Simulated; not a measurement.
NiSn2O2 (slab)

```
CELL_PARAMETERS angstrom
3.82015 0.00030 0.00000
-0.00031 3.82015 0.00000
0.00000 0.00000 19.36304
ATOMIC_POSITIONS crystal
Sn 0.99995 0.99995 0.20658
O 0.99995 0.49995 0.26760
O 0.49995 0.99995 0.26760
Sn 0.49995 0.49995 0.32862
Ni 0.87495 0.87495 0.47271
```

A point of a scan over the structure, not its minimum; not relaxed (largest force 0.5 eV/Å); the SCF solution may not be the lowest one; PAW files of the earlier set (soft_1); spin-polarised.

Method: DFT PBE+D3(BJ), scalar-relativistic, plane waves, PAW.

The density is the valence pseudo-density of a PAW calculation; it isn't the true density close to the nuclei.

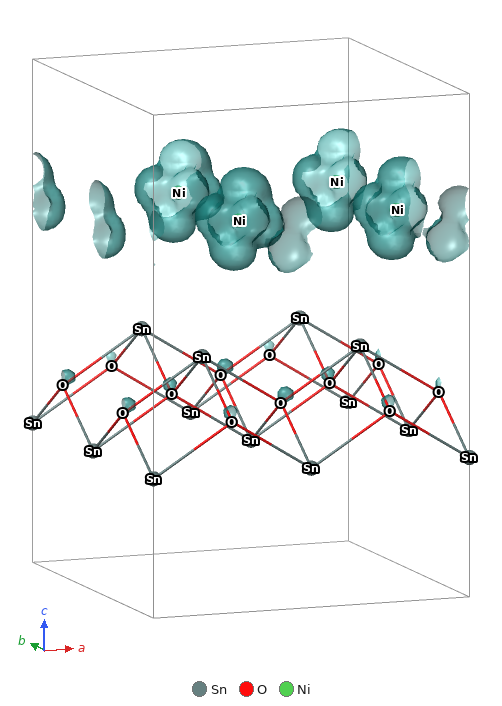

Figure 1. Isosurfaces of the spin density at +0.05 (teal) and −0.05 e/Å³ (pink), seen slightly off an axis. Sticks mark near contacts.

**Which atoms carry the moments, and with what signs?**

The spin density sits on Ni: +1.3 μB in one cell of 5 atoms: a single local moment. The cell of the calculation (5 atoms) carries 1.5 μB of net spin moment. Only one sign reaches the isovalue.

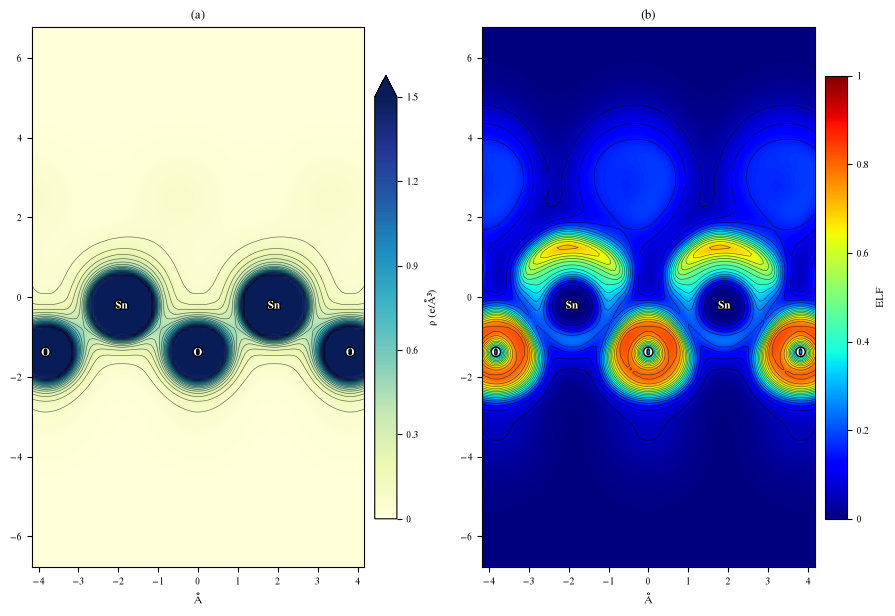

Figure 2. (a) valence electron density; (b) ELF on the (010) plane of the calculation cell, a cut from vacuum to vacuum.

**What does the map show?**

The section cuts through O and Sn sites. Sn–O (2.25 Å): the density is about 0.44 e/Å³ at the midpoint; the ELF peaks at about 0.85 in the valence shell of O, 0.6 Å from its nucleus, and is about 0.20 at the midpoint: no localised pair shows between them. The density dies away to nearly zero in the vacuum.

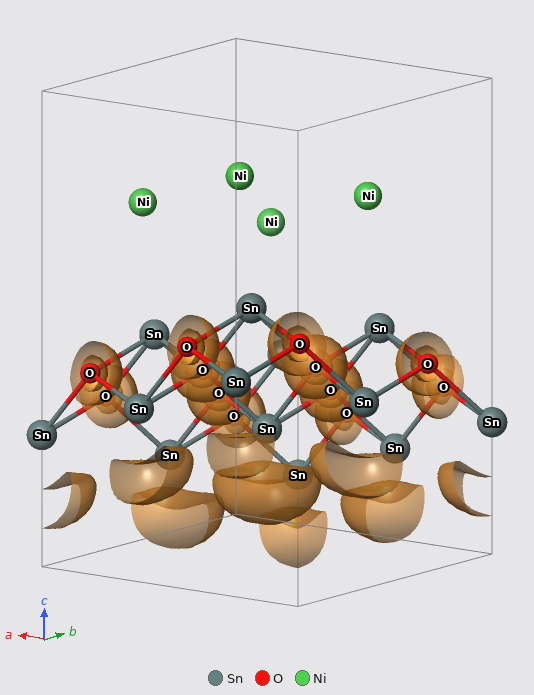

Figure 3. Isosurface of the electron localisation function at 0.75 (orange), seen at an oblique angle. Core shells and regions of very low density are left out. Sticks mark near contacts.

**Identify the bonds, lone pairs and shells in this picture.**

At this value the surface marks out one lobe on Sn, pointing away from the bonds (non-bonding electrons) and two regions wrapped around O (the valence shell of each), counted in one cell of 5 atoms. Counts are for one cell; the picture repeats the cell along the surface. Profiles from the grid: Ni–Sn (3.45 Å): the ELF peaks at about 0.60 between the atoms.

Time and hardware: the PBE+D3(BJ) single point behind this (5 atoms in its input) needed 4.4 min on one thread of Arm Neoverse V1, with a peak memory of 1.2 GiB. The command was `dft run input.yaml --threads 1 --pin off --max-ram 3072MiB --backend cpu --events-out ev --progress --plain --runs-dir out`. The host was shared, and the program was a development build.
